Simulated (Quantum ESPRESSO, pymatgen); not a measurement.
# TiO2 (Rutile): is the PBE cell converged?, part 2 of 2

A determination of TiO2 (Rutile) (American Mineralogist 80 448 1995; from the Crystallography Open Database) has the symmetry P4_2/mnm by its coordinates and, in the standard setting, a = 4.5922 Å, c = 2.9574 Å, at 300 K. Of 7 other database entries left by a screen for date, conditions and known doubts (one for each paper, copies merged, outliers from papers on other subjects dropped), 7 agree within 0.3 % on the edges; their volumes differ by -0.1 to +0.1 %. The database also has entries of this formula in I4_1/amd, Pbca and Pbcn, which weren't examined. The calculations give a static lattice, without the thermal and zero-point expansion that the measured cell holds, so a cell somewhat smaller than measured can be the better one. Before PBE is judged against this, how far do numerical settings move its result?

Plane-wave DFT relaxations.

So far. Step 5 (PBE, cutoff 408 eV): PBE, cutoff 408 eV: volume error -1.4 %, against +2.6 % for PBE; the edges move by 1.63 % at most.

### 6. PBE, k-mesh 8×8×12

Level of this step: DFT, PBE, plane waves, GBRV 1.5 ultrasoft potentials, scalar-relativistic, no spin, cell and ions relaxed at zero pressure, no thermal or zero-point expansion (Quantum ESPRESSO).

This run takes the base input with another k-mesh, to see whether the cell has converged in Brillouin-zone sampling.

pw.in

```
&control
  calculation = 'vc-relax'
  pseudo_dir = './'
  outdir = './tmp'
  disk_io = 'none'
  tstress = .true.
  tprnfor = .true.
  forc_conv_thr = 3.89e-04
  etot_conv_thr = 1.0e-4
  nstep = 60
/
&system
  ibrav = 0
  nat = 6
  ntyp = 2
  ecutwfc = 40
  ecutrho = 240
  occupations = 'smearing'
  smearing = 'fd'
  degauss = 0.00367
/
&electrons
  conv_thr = 3.0e-08
  mixing_beta = 0.4
  electron_maxstep = 120
/
&ions
/
&cell
  press_conv_thr = 0.15
/
ATOMIC_SPECIES
  Ti 47.867 ti_pbe_v1.4.uspp.F.UPF
  O 15.999 o_pbe_v1.2.uspp.F.UPF
CELL_PARAMETERS angstrom
  4.59220000 0.00000000 0.00000000
  0.00000000 4.59220000 0.00000000
  0.00000000 0.00000000 2.95740000
ATOMIC_POSITIONS crystal
  Ti 0.00000000 0.00000000 0.00000000
  Ti 0.50000000 0.50000000 0.50000000
  O 0.30496000 0.30496000 0.00000000
  O 0.19504000 0.80496000 0.50000000
  O 0.69504000 0.69504000 0.00000000
  O 0.80496000 0.19504000 0.50000000
K_POINTS automatic
  8 8 12 0 0 0
```

On the command line:

```
$ OMP_NUM_THREADS=1 mpirun -n 8 pw.x -nk 8 -in pw.in > pw.x.log
```

Log:

```text
[banner, memory and clock lines left out]
Program PWSCF v.7.5 starts

          URL

     Message from routine setup:
     using ibrav=0 with symmetry is DISCOURAGED, use correct ibrav instead

     G-vector sticks info

     bravais-lattice index     =            0
     lattice parameter (alat)  =       8.6780  a.u.
     unit-cell volume          =     420.8703 (a.u.)^3
     number of atoms/cell      =            6
[...]
Computing stress (Cartesian axis) and pressure

     negative rho (up, down):  2.807E-03 0.000E+00
          total   stress  (Ry/bohr**3)                   (kbar)     P=        0.48
[...]
0.00000000   0.00000362   0.00000000            0.00        0.53        0.00
   0.00000000   0.00000000   0.00000245            0.00        0.00        0.36

     Message from routine punch:
     Nothing written, as per user request (disk_io='none')

     [... timings left out ...]
[key lines of the parts left out:]
!    total energy              =    -368.45052931 Ry
the Fermi energy is     9.6552 ev
convergence has been achieved in  14 iterations
```

Elapsed: 99 s, on 8 MPI ranks of Arm Neoverse V1, shared host; peak memory 0.64 GiB; 13 min of CPU time.

Conventional cell: a = 4.6455 Å (+1.16 %), c = 2.9652 Å (+0.26 %); volume 10.665 Å³ an atom.

PBE, k-mesh 8×8×12: volume error +2.6 %, against +2.6 % for PBE; the edges move by 0.00 % at most.

### 7. PBE (QE, PseudoDojo)

Quantum ESPRESSO runs PBE again with another set of potentials, PseudoDojo 0.4.1 norm-conserving, and a cutoff of 1143 eV that wasn't tested.

pw.in: that of step 6 with these lines changed.

```diff
@@ -15,4 +15,4 @@
   ntyp = 2
-  ecutwfc = 40
-  ecutrho = 240
+  ecutwfc = 84
+  ecutrho = 336
   occupations = 'smearing'
@@ -32,4 +32,4 @@
 ATOMIC_SPECIES
-  Ti 47.867 ti_pbe_v1.4.uspp.F.UPF
-  O 15.999 o_pbe_v1.2.uspp.F.UPF
+  Ti 47.867 Ti.upf
+  O 15.999 O.upf
 CELL_PARAMETERS angstrom
@@ -46,2 +46,2 @@
 K_POINTS automatic
-  8 8 12 0 0 0
+  6 6 9 0 0 0
```

Log:

```text
[banner, memory and clock lines left out]
Program PWSCF v.7.5 starts

          URL

     Message from routine setup:
     using ibrav=0 with symmetry is DISCOURAGED, use correct ibrav instead

     G-vector sticks info

     bravais-lattice index     =            0
     lattice parameter (alat)  =       8.6780  a.u.
     unit-cell volume          =     420.8703 (a.u.)^3
     number of atoms/cell      =            6
[...]
Total force =     0.000112     Total SCF correction =     0.000005

     Computing stress (Cartesian axis) and pressure

          total   stress  (Ry/bohr**3)                   (kbar)     P=        0.21
[...]
0.00000000   0.00000146   0.00000000            0.00        0.21        0.00
   0.00000000   0.00000000   0.00000129            0.00        0.00        0.19

     Message from routine punch:
     Nothing written, as per user request (disk_io='none')

     [... timings left out ...]
[key lines of the parts left out:]
!    total energy              =    -370.42274564 Ry
the Fermi energy is     9.7248 ev
convergence has been achieved in  17 iterations
```

It took 3.1 min on 8 MPI ranks; peak memory 0.77 GiB.

Conventional cell: a = 4.6376 Å (+0.99 %), c = 2.9629 Å (+0.19 %); volume 10.620 Å³ an atom.

PBE (QE, PseudoDojo): volume error +2.2 %, against +2.6 % for PBE; the edges move by 0.17 % at most.

### 8. PBE, at most 2 steps

The next run changes the settings shown in the input.

pw.in: that of step 7 with these lines changed.

```diff
@@ -9,3 +9,3 @@
   etot_conv_thr = 1.0e-4
-  nstep = 60
+  nstep = 2
 /
@@ -15,4 +15,4 @@
   ntyp = 2
-  ecutwfc = 84
-  ecutrho = 336
+  ecutwfc = 40
+  ecutrho = 240
   occupations = 'smearing'
@@ -32,4 +32,4 @@
 ATOMIC_SPECIES
-  Ti 47.867 Ti.upf
-  O 15.999 O.upf
+  Ti 47.867 ti_pbe_v1.4.uspp.F.UPF
+  O 15.999 o_pbe_v1.2.uspp.F.UPF
 CELL_PARAMETERS angstrom
```

Log:

```text
[banner, memory and clock lines left out]
Program PWSCF v.7.5 starts

          URL

     Message from routine setup:
     using ibrav=0 with symmetry is DISCOURAGED, use correct ibrav instead

     G-vector sticks info

     bravais-lattice index     =            0
     lattice parameter (alat)  =       8.6780  a.u.
     unit-cell volume          =     420.8703 (a.u.)^3
     number of atoms/cell      =            6
     number of atomic types    =            2
     number of electrons       =        48.00
     number of Kohn-Sham states=           29
     kinetic-energy cutoff     =      40.0000  Ry
     charge density cutoff     =     240.0000  Ry
     scf convergence threshold =      3.0E-08
     mixing beta               =       0.4000
     number of iterations used =            8  plain     mixing
     energy convergence thresh.=      1.0E-04
     force convergence thresh. =      3.9E-04
     press convergence thresh. =      1.5E-01
     Exchange-correlation= SLA  PW   PBE  PBE
                           (   1   4   3   4   0   0   0)
     nstep                     =            2

     celldm(1)=   8.678000  celldm(2)=   0.000000  celldm(3)=   0.000000
     celldm(4)=   0.000000  celldm(5)=   0.000000  celldm(6)=   0.000000

     crystal axes: (cart. coord. in units of alat)
               a(1) = (   1.000000   0.000000   0.000000 )
               a(2) = (   0.000000   1.000000   0.000000 )
               a(3) = (   0.000000   0.000000   0.644005 )

     reciprocal axes: (cart. coord. in units 2 pi/alat)
               b(1) = (  1.000000  0.000000  0.000000 )
               b(2) = (  0.000000  1.000000  0.000000 )
               b(3) = (  0.000000  0.000000  1.552783 )

     PseudoPot. # 1 for Ti read from file:
     ./ti_pbe_v1.4.uspp.F.UPF
     Pseudo is Ultrasoft + core correction, Zval = 12.0
     Generated by new atomic code, or converted to UPF format
     Using radial grid of  851 points,  6 beta functions with:
                l(1) =   0
                l(2) =   0
                l(3) =   1
[...]
Q(r) pseudized with  6 coefficients,  rinner =    1.000   1.000   1.000
                                                       1.000   1.000

     PseudoPot. # 2 for O  read from file:
     ./o_pbe_v1.2.uspp.F.UPF
     Pseudo is Ultrasoft + core correction, Zval =  6.0
     Generated by new atomic code, or converted to UPF format
     Using radial grid of  737 points,  5 beta functions with:
[...]
l(4) =   1
                l(5) =   2
     Q(r) pseudized with  8 coefficients,  rinner =    0.900   0.900   0.900
                                                       0.900   0.900

     atomic species   valence    mass     pseudopotential
[...]
total energy              =    -368.45016717 Ry
[...]
iteration #  6     ecut=    40.00 Ry     beta= 0.40
     Davidson diagonalization with overlap
     ethr =  7.27E-10,  avg # of iterations =  4.0

[...]
total energy              =    -368.45016725 Ry
     estimated scf accuracy    <       0.00000027 Ry

     iteration #  7     ecut=    40.00 Ry     beta= 0.40
     Davidson diagonalization with overlap
     ethr =  5.52E-10,  avg # of iterations =  3.5

[...]
End of self-consistent calculation
     [... eigenvalues left out ...]
     the Fermi energy is     9.6008 ev

!    total energy              =    -368.45016730 Ry
     estimated scf accuracy    <       0.00000001 Ry
     smearing contrib. (-TS)   =      -0.00000000 Ry
     internal energy E=F+TS    =    -368.45016730 Ry

     The total energy is F=E-TS. E is the sum of the following terms:
     one-electron contribution =    -128.62261450 Ry
     hartree contribution      =      87.18015670 Ry
     xc contribution           =     -65.19424455 Ry
     ewald contribution        =    -261.81346495 Ry

     convergence has been achieved in   7 iterations

[...]
Forces acting on atoms (cartesian axes, Ry/au):

[...]
atom    5 type  2   force =    -0.00207260   -0.00207260    0.00000000
     atom    6 type  2   force =     0.00207260   -0.00207260    0.00000000

     Total force =     0.005862     Total SCF correction =     0.000065

     Computing stress (Cartesian axis) and pressure

     negative rho (up, down):  2.810E-03 0.000E+00
          total   stress  (Ry/bohr**3)                   (kbar)     P=      -13.29
  -0.00004114   0.00000000   0.00000000           -6.05        0.00        0.00
   0.00000000  -0.00004114   0.00000000            0.00       -6.05        0.00
   0.00000000   0.00000000  -0.00018869            0.00        0.00      -27.76

     Energy error            =      1.9E-03 Ry
     Gradient error          =      2.1E-03 Ry/Bohr
     Cell gradient error     =      2.8E+01 kbar

     number of scf cycles    =   2
     number of bfgs steps    =   1

     enthalpy           old  =    -368.4482877004 Ry
     enthalpy           new  =    -368.4501673015 Ry

     CASE: enthalpy          _new < enthalpy          _old

     new trust radius        =       0.0151755502 bohr

     The maximum number of steps has been reached.

     End of BFGS Geometry Optimization
     new unit-cell volume =    431.35130 a.u.^3 (    63.91967 Ang^3 )
     density =      4.14955 g/cm^3

CELL_PARAMETERS (angstrom)
   4.636687180   0.000000000   0.000000000
   0.000000000   4.636687180   0.000000000
   0.000000000   0.000000000   2.973164317

ATOMIC_POSITIONS (crystal)
[...]
O                0.6952006748        0.6952006748        0.0000000000
O                0.8047993252        0.1952006748        0.5000000000

     Message from routine punch:
     Nothing written, as per user request (disk_io='none')
     NEW-OLD atomic charge density approx. for the potential
     New effective cutoffs (rho, wfc):  237.07   39.54

     Check: negative core charge=   -0.000008

     negative rho (up, down):  2.797E-03 0.000E+00
     Message from routine punch:
     Nothing written, as per user request (disk_io='none')

     [... timings left out ...]
```

It took 16 s on 8 MPI ranks; peak memory 0.59 GiB.

The run stopped without converging, so none of its numbers is a property of the system.

The fault put into the input: too few relaxation steps (max_steps = 2).

The walk stopped before its thresholds were met. The cure is a larger step limit or a restart from the last geometry.

### 9. All runs together

| run | Δa (%) | Δc (%) | c/a | ΔV (%) | largest atom shift from the start (Å) | wall time |
| --- | --- | --- | --- | --- | --- | --- |
| PBE | +1.16 | +0.26 | 0.6383 | +2.6 | 0.001 | 52 s |
| PBE, k-mesh 3×3×4 | +1.09 | +0.38 | 0.6395 | +2.6 | 0.001 | 20 s |
| PBE, cutoff 735 eV | +1.13 | +0.24 | 0.6383 | +2.5 | 0.001 | 95 s |
| PBE, cutoff 408 eV | -0.49 | -0.47 | 0.6441 | -1.4 | 0.009 | 27 s |
| PBE, k-mesh 8×8×12 | +1.16 | +0.26 | 0.6383 | +2.6 | 0.001 | 99 s |
| PBE (QE, PseudoDojo) | +0.99 | +0.19 | 0.6389 | +2.2 | 0.001 | 3.1 min |

The measured c/a is 0.6440. Shifts are changes of fractional coordinates times the final cell. Quantum ESPRESSO times are on 8 MPI ranks of Arm Neoverse V1, shared host.

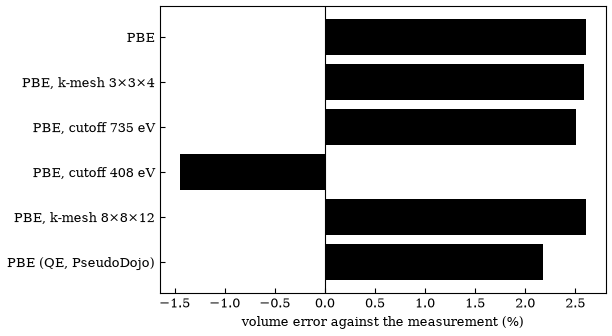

Volume error of each run; bars to the left are cells smaller than measured.

### 10. What came out

```yaml
measured_volume: 10.394 Å³ an atom
pbe_base_settings: 10.665 Å³ an atom (+2.6 %)
range_over_the_runs_of_the_table: -1.4 to +2.6 %
```

What this shows: Among the runs of the table, settings and potentials move the PBE volume by 4.1 points at most (PBE, cutoff 408 eV) and single edges by 1.65 %, against a volume error of +2.6 % in the base run. A denser mesh and a higher cutoff move no edge by more than 0.04 %. With other potentials the volume differs by -0.4 points (PBE (QE, PseudoDojo)); their own cutoffs and meshes weren't tested, so this compares set-ups and not programs. Thermal and zero-point motion add to the measured volume, from a few tenths of a percent in stiff or open networks to a few percent in soft salts, soft metals and crystals of the lightest elements. A static lattice lacks it, so the fair target lies below the measured volume, by an amount that wasn't calculated. The series held 9 more runs that this account leaves out, of which 1 used unsound settings on purpose. Their results may lie outside the ranges given here.

[Logs are printed without paths, hosts, clocks, repeated set-up lines and the standing remarks that a program may print on its own settings, such as how far it seeks lower states.]

[Hosts, paths, dates, database ids (printed as entryN), source tags and the programs' standing remarks are cut or masked in the printed files.]

[Quantum ESPRESSO's closing line is left out.]
